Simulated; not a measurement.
# Relaxation around Ga on the Al site in Al₂O₃

Ga on the Al site in Al₂O₃, a crystal with space group R3̄c: charge state −1, in a supercell of 80 atoms whose total spin moment was set to 1 μB. The atoms were relaxed with PBE.

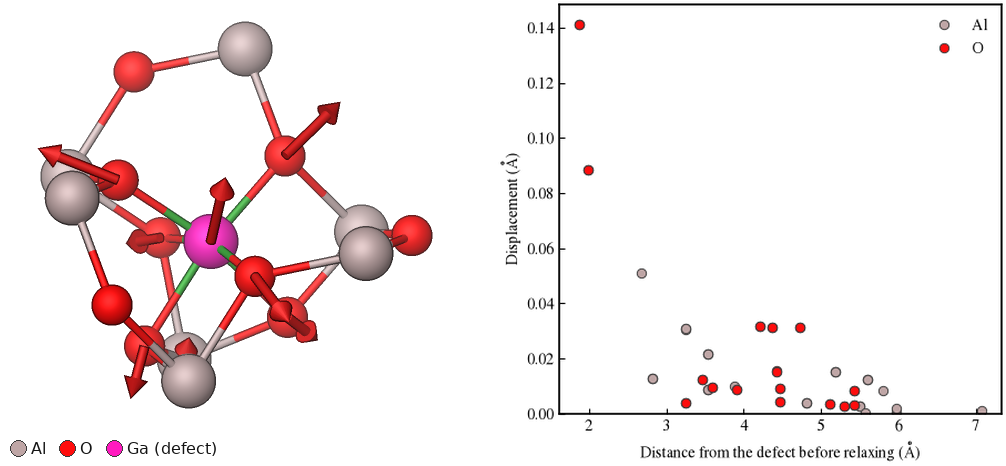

Left: the surroundings of the defect before relaxing, with arrows 10 times as long as the displacements. Right: how far each other atom moves.

The nearest neighbours of the Ga atom are six O. Their distance from it grows from 1.93 to 2.06 Å on average. Ga itself leaves the site's centre by 0.15 Å. The largest displacement of another atom is 0.14 Å; beyond 4.8 Å, half the shortest distance between a defect and its periodic image, no atom moves by more than 0.02 Å.

Measured cost: 1.7 min on 4 threads of Arm Neoverse V1, shared host (relaxation of atoms, PBE, spin-polarised, Al31GaO48, 80 atoms, charge -1, k-mesh 1×1×1, cutoff 420 eV).
